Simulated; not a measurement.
# NiSO₄: which moments are parallel?

NiSO₄ (space group Cmcm, No. 63). Collinear spins, PBEsol+U. Red arrows stand for moments up, blue ones for moments down; the arrows' direction in space is only a way to draw them. Other atoms are drawn small. Thin lines mark a cell that repeats in the calculation.

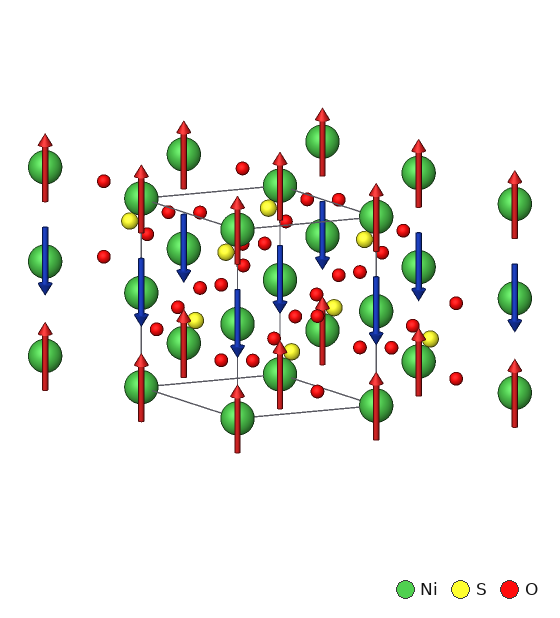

The Ni atoms carry 1.69 μB each, as the program attributes them to the atoms. Counted once each, as many moments point up as down, so the order is antiferromagnetic; the picture shows some atoms more than once. Seen from any one Ni atom, both Ni at 3.17 Å are antiparallel; all four Ni at 4.69 Å are parallel; both Ni at 5.16 Å are parallel. One run doesn't tell whether another order has a lower energy.

Cost of the run (SCF, PBEsol+U, spin-polarised, NiSO4, 12 atoms, k-mesh 8×8×6, cutoff 420 eV): 52 s of wall time on 8 threads of Arm Neoverse N1, shared host.
